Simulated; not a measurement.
# Gd: spin-wave dispersion

Gd, cubic, space group Im3̄m (No. 229), a = 4.050 Å. Magnons computed with PBEsol with a Hubbard term (U − J = 6.0 eV on Gd, a chosen value on which the result depends), from exchange couplings between the atomic moments.

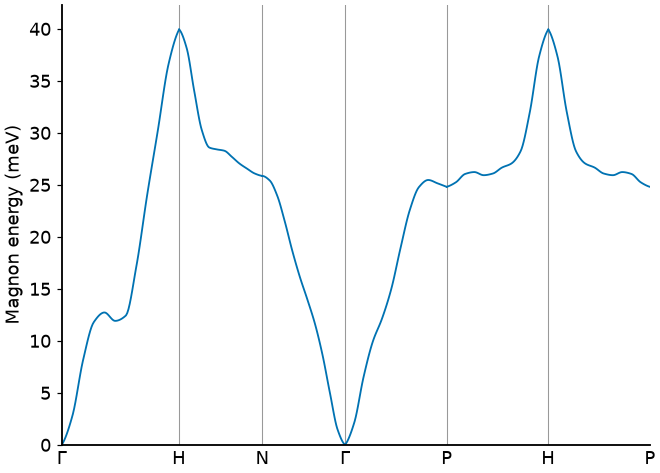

The order computed is ferromagnetic, with moments of 7.56 μB on Gd. Of the magnetic orders that were compared for this material it has the lowest energy; the real crystal may still order differently. The one branch reaches up to 39.9 meV, at H. The calculation is adiabatic: no gap from magnetic anisotropy, and no damping, which in a metal can wash out the upper branches.

This is not the usual form of Gd, which has the space group P6₃/mmc.

Cost of the run (SCF, exchange couplings and bands, from a saved state, PBEsol+U, spin-polarised, Gd, 1 atom, k-mesh 8×8×8, cutoff 420 eV): 6.6 s of wall time on 4 threads of AMD EPYC 9R45 (Zen 5), shared host. The earlier runs whose files it reads are not counted.
